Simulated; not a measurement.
# Single-point calculation of MoTe2

- system: MoTe2 (6 atoms in the cell)
- method: DFT LDA, scalar-relativistic, plane waves, PAW, no spin polarisation

The structure derives from a Materials Project entry. It belongs to a series of runs on one base structure; here: functional: LDA. Figures and captions count atoms from 1; the log counts them from 0 in places.

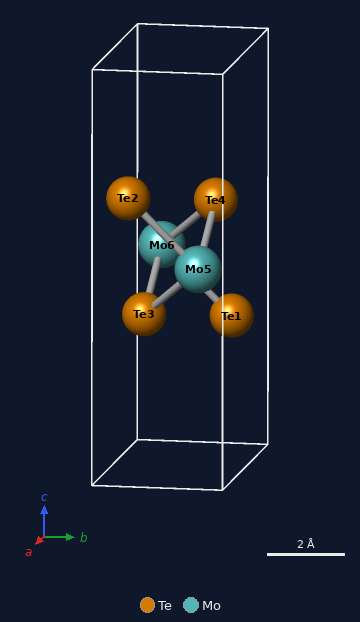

The structure (ball-and-stick view of the cell of the calculation, with the vacuum cut short, seen slightly off an axis; atoms are numbered from 1 in the order of the input).

Input file
```yaml
crystal:
  lattice:
    - [6.3616090156, 0.0, 0.0]
    - [0.0, 3.48040306, 0.0]
    - [-0.0857412231, 0.0, 36.1758904685]
  atoms:
    - { symbol: Te, position: [0.07915213, 0.75, 0.44347268] }
    - { symbol: Te, position: [0.92084787, 0.25, 0.55652732] }
    - { symbol: Te, position: [0.5707489, 0.25, 0.45929642] }
    - { symbol: Te, position: [0.4292511, 0.75, 0.54070358] }
    - { symbol: Mo, position: [0.81865244, 0.75, 0.50253463] }
    - { symbol: Mo, position: [0.18134756, 0.25, 0.49746537] }
basis:
  ecutwfc: 420
kpoints:
  mp_grid: { grid: [6, 10, 1] }
hamiltonian:
  xc: lda
scf:
  occupations: { method: gaussian, width: 0.1 }
output:
  forces: true
  stress: true
  eigenvalues: true
```

Hardware: 1 thread of Arm Neoverse V1, 24 GiB of memory available, shared host.

Run as:
```bash
dft run input.yaml --threads 1 --pin off --max-ram 2560MiB --backend cpu --events-out ev --progress --plain --runs-dir out
```

What the program printed
```
Engine: dft, aarch64-unknown-linux-gnu
Pseudopotentials: kind: paw
Pseudopotential: Te, paw, valence charge 16, recommended cutoff 420 eV (normal), Te.paw
Pseudopotential: Mo, paw, valence charge 14, recommended cutoff 420 eV (normal), Mo.paw
Functional definition: SPW92
  exchange = slater_x
  correlation = pw_c
Crystal: 6 atoms, lattice volume = 800.969 Å³
Basis set: ecut = 420 eV, 15635 PW (Γ)
Bands: 56, of which v1, the nominal top of the filled ones, is band 46 counted from 1 (45 counted from 0)
Symmetry: 4 space group operations
Space group: P21/m (ITA 11), of the structure as read, at distance tolerance 9.3e-5 Å
k-points: 24 of 60
Non-local potential: Te, projectors of the file, l = 0: 2, l = 1: 2, l = 2: 2, l = 3: 2
Non-local potential: Mo, projectors of the file, l = 0: 3, l = 1: 2, l = 2: 2, l = 3: 1
PAW form: soft (Blöchl's): semilocal exchange-correlation on the pseudo side does not see the compensation charge
PAW frozen core: Te, regenerated for the run's functional, and the local potential with it (the file was generated under x = pbe(κ = 0.804, μ = 0.2195149727645171), c = pbe(β = 0.06672455060314922))
PAW frozen core: Mo, regenerated for the run's functional, and the local potential with it (the file was generated under x = pbe(κ = 0.804, μ = 0.2195149727645171), c = pbe(β = 0.06672455060314922))
PAW one-centre angular grid: Te, 590 points (default); XC on 64 Gauss nodes
PAW one-centre angular grid: Mo, 590 points (default); XC on 64 Gauss nodes
Initial density: superposition of atomic densities (neutral atoms: chi_scale 0, normalization atom), corrected by the library's trained network
Initial wavefunctions: pseudopotential atomic-orbital guess
Functional: x = slater, c = lda
SCF iter   1: F=—  HF=-36995.740238 eV  |F-HF|=—  |Δ(HF+E_count)|=         —  Δρ=3.88e-3  dr2=2.17e-1  ethr=1.77e-3  ⟨swp⟩=11.0  Hψ=6151  notcnv=0
preconditioner: auto → LDOS  [metal: Δε(μ)=0.052 eV  Ē_g=7.187 eV  σ=0.100 eV  W_gap=0.29  n_scr=72 (ndim 8)  ℏωp=7.9 eV  f_vac=0.785  D(μ)=1.43/eV (n_scr^D=6)  β→1.0]
SCF iter   2: F=—  HF=-36995.829886 eV  |F-HF|=—  |Δ(HF+E_count)|=   8.96e-2  Δρ=5.64e-3  dr2=1.04e0  ethr=2.35e-4  ⟨swp⟩=4.0  Hψ=2918  notcnv=0  defer=54  recentre
SCF iter   3: F=—  HF=-36995.723031 eV  |F-HF|=—  |Δ(HF+E_count)|=   1.07e-1  Δρ=1.84e-3  dr2=5.09e-2  ethr=2.35e-4  ⟨swp⟩=3.0  Hψ=1947  notcnv=0  defer=54
SCF iter   4: F=—  HF=-36995.719864 eV  |F-HF|=—  |Δ(HF+E_count)|=   3.17e-3  Δρ=1.97e-4  dr2=5.43e-4  ethr=5.53e-5  ⟨swp⟩=1.5  Hψ=1439  notcnv=0  defer=48
SCF iter   5: F=—  HF=-36995.719968 eV  |F-HF|=—  |Δ(HF+E_count)|=   1.04e-4  Δρ=5.93e-5  dr2=4.65e-5  ethr=5.90e-7  ⟨swp⟩=3.8  Hψ=2857  notcnv=0  defer=48
SCF iter   6: F=—  HF=-36995.720146 eV  |F-HF|=—  |Δ(HF+E_count)|=   1.78e-4  Δρ=2.16e-5  dr2=7.88e-6  ethr=5.05e-8  ⟨swp⟩=3.0  Hψ=2474  notcnv=0  defer=46
SCF iter   7: F=—  HF=-36995.720146 eV  |F-HF|=—  |Δ(HF+E_count)|=   9.59e-8  Δρ=4.92e-6  dr2=4.83e-7  ethr=8.57e-9  ⟨swp⟩=2.0  Hψ=1628  notcnv=0  defer=46
SCF iter   8: F=-36995.720146 eV  HF=-36995.720146 eV  |F-HF|=9.05e-9  |Δ(HF+E_count)|=   4.66e-8  Δρ=1.90e-6  dr2=4.34e-8  ethr=1.09e-10  ⟨swp⟩=18.0  Hψ=6461  notcnv=0
SCF 1 converged in 8 iterations: F = -36995.720146 eV  dr2 = 4.34e-8
  greatest PAW one-centre occupation: 0.999 electrons in one spin orbital (limit 2), on the Te atom at site 1 (counted from 0), in its partial waves of l = 2
```

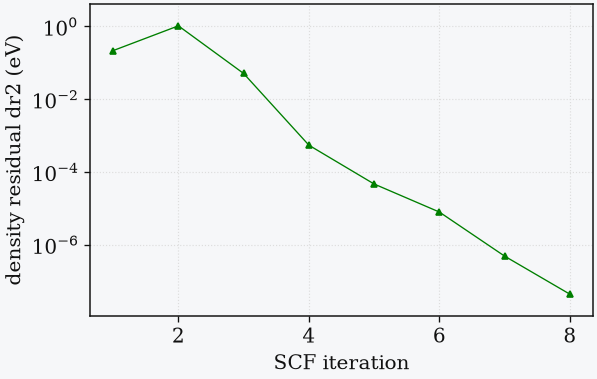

Convergence of the self-consistent field: density residual dr2 against the SCF iteration. The residual comes down, with one marked jump up, by a factor of about 5, at step 2.

```
SCF converged after 8 iterations
Free energy (F): -36995.720146 eV
Harris-Foulkes:  -36995.720146 eV  (|F-HF|=9.05e-9)
Internal energy: -36995.712528 eV  (E = F + TS)
E sigma→0 (E₀):  -36995.716337 eV
Entropy (-TS):   -0.007618 eV (-1.270 meV/atom)
Fermi energy:    -1.614524 eV
--- Per-component energies (eV) ---
  E_band       = -2445.461601
  E_kinetic    = 1610.841433
  E_local      = -157230.025800  (includes V_loc(G=0)·N_el)
  E_nonlocal   = -921.599817
  E_hartree    = 78399.537078
  E_xc         = -859.912284
  E_vxc        = -876.386042  (∫ρ·V_xc dr)
  E_paw        = -24220.547325  (= ΣΔE_a)
  E_vpaw       = -1827.358450  (= ΣTr[D̂ρ^β])
  E_aug_tail   = -0.000729  (compensation charges beyond the density's cutoff)
  E_ewald      = 66222.334639
  E_core_change = 3.660277  (= ΣΔE_core)
  E_smearing   = -0.007618  (= −TS)
  E_closure    = -0.000000  (closes the sum)
  Σ components = -36995.720146   (vs F -36995.720146, Δ=0.00e0)
--- Forces (eV/Å), atoms counted from 1 ---
  atom   1  Te    -0.00662877     0.00000000     0.47913702
  atom   2  Te     0.00662877     0.00000000    -0.47913702
  atom   3  Te    -0.01620494     0.00000000     0.38595460
  atom   4  Te     0.01620494     0.00000000    -0.38595460
  atom   5  Mo     0.11924899     0.00000000     0.07902106
  atom   6  Mo    -0.11924899     0.00000000    -0.07902106
  max |Σ_I F_I| component: 5.55e-17 eV/Å
--- Stress (GPa, compression-positive) ---
       -1.012464       0.000000       0.019307
        0.000000      -1.043551       0.000000
        0.019307       0.000000      -0.617320
  P = ⅓ Tr σ = -0.8911 GPa (-8.911 kbar)
--- Band table (eV; the first three rows and the last of 24) ---
  k-point 0: bands = ["-62.5249", "-62.4673", "-38.4232", "-38.4154", "-38.4051", "-38.4048", "-38.3771", "-38.3701", "-38.3586", "-38.3439", "-38.3352", "-38.3326", "-38.2593", "-38.2563", "-38.2446", "-38.2424", "-38.1960", "-38.1852", "-38.1508", "-38.1431", "-38.1339", "-38.1297", "-36.8137", "-36.7375", "-36.7021", "-36.5804", "-36.5318", "-36.3906", "-14.4828", "-13.5382", "-12.7416", "-12.5325", "-7.2099", "-6.5615", "-6.2397", "-5.5331", "-4.3185", "-4.0861", "-3.9665", "-3.5746", "-3.3092", "-2.9346", "-2.5818", "-2.2342", "-1.9441", "-1.4820", "-1.0181", "-0.5692", "0.0472", "0.4570", "0.5851", "1.5973", "1.7334", "1.7380", "2.3822", "2.7675"]
  k-point 1: bands = ["-62.5230", "-62.4682", "-38.4214", "-38.4133", "-38.4059", "-38.4054", "-38.3778", "-38.3711", "-38.3580", "-38.3441", "-38.3354", "-38.3328", "-38.2571", "-38.2543", "-38.2456", "-38.2434", "-38.1964", "-38.1863", "-38.1508", "-38.1432", "-38.1336", "-38.1295", "-36.8120", "-36.7505", "-36.6960", "-36.5912", "-36.5258", "-36.3914", "-14.3725", "-13.4689", "-12.6917", "-12.4623", "-7.0957", "-6.4373", "-6.1982", "-5.4851", "-4.4352", "-4.2703", "-4.0781", "-3.7139", "-3.3258", "-2.9114", "-2.6457", "-2.4494", "-1.9761", "-1.6229", "-1.5866", "-0.3452", "0.2343", "0.2813", "0.4292", "0.9658", "1.2736", "1.6608", "2.5833", "2.9124"]
  k-point 2: bands = ["-62.5175", "-62.4709", "-38.4176", "-38.4095", "-38.4069", "-38.4053", "-38.3798", "-38.3738", "-38.3566", "-38.3448", "-38.3356", "-38.3334", "-38.2517", "-38.2499", "-38.2474", "-38.2458", "-38.1974", "-38.1890", "-38.1505", "-38.1437", "-38.1327", "-38.1290", "-36.8115", "-36.7816", "-36.6809", "-36.6114", "-36.5137", "-36.3961", "-14.0523", "-13.2721", "-12.5592", "-12.2785", "-6.7877", "-6.2354", "-5.9859", "-5.4059", "-4.8856", "-4.6047", "-4.3046", "-4.1907", "-3.4018", "-3.2096", "-3.1309", "-2.6908", "-2.3485", "-1.9667", "-1.6393", "-0.5518", "0.1267", "0.2436", "0.4155", "0.4349", "1.1409", "1.5982", "2.9306", "3.2881"]
  k-point 23: bands = ["-62.4906", "-62.4906", "-38.4178", "-38.4178", "-38.3940", "-38.3940", "-38.3832", "-38.3832", "-38.3500", "-38.3500", "-38.3350", "-38.3350", "-38.2532", "-38.2532", "-38.2353", "-38.2353", "-38.1980", "-38.1980", "-38.1466", "-38.1466", "-38.1291", "-38.1291", "-36.8569", "-36.8569", "-36.6298", "-36.6298", "-36.4485", "-36.4485", "-12.5722", "-12.5722", "-12.1615", "-12.1615", "-7.3107", "-7.3107", "-6.2665", "-6.2665", "-4.9254", "-4.9254", "-4.0130", "-4.0130", "-3.9083", "-3.9083", "-3.3434", "-3.3434", "-2.4765", "-2.4765", "-0.5775", "-0.5775", "0.2474", "0.2474", "0.6414", "0.6414", "1.7782", "1.7782", "2.8554", "2.8554"]
```

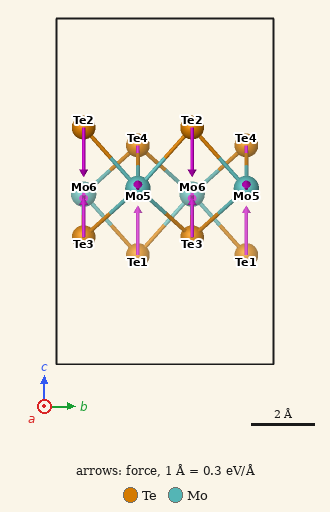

Forces on the atoms as pink arrows (ball-and-stick view of the 1 × 2 repeat of the cell, with the vacuum cut short, along the a axis; atoms are numbered from 1 in the order of the input). The largest act on Te1, Te2 (0.48 eV/Å); Te3, Te4 (0.39 eV/Å). The geometry is not a stationary point of this energy.

Results in brief

| quantity | value |
| --- | --- |
| outcome | converged |
| space group (tolerance 0.01 Å) | P2₁/m (11) |
| electrons treated | 92 |
| free energy | −36995.7201 eV |
| Fermi energy | −1.615 eV |
| gap on the k-point mesh | none (metallic) |
| pressure | −0.89 GPa |
| largest force (length of the vector) | 0.479 eV/Å |
| wall time | 64 s |
| peak memory | 1.1 GiB |
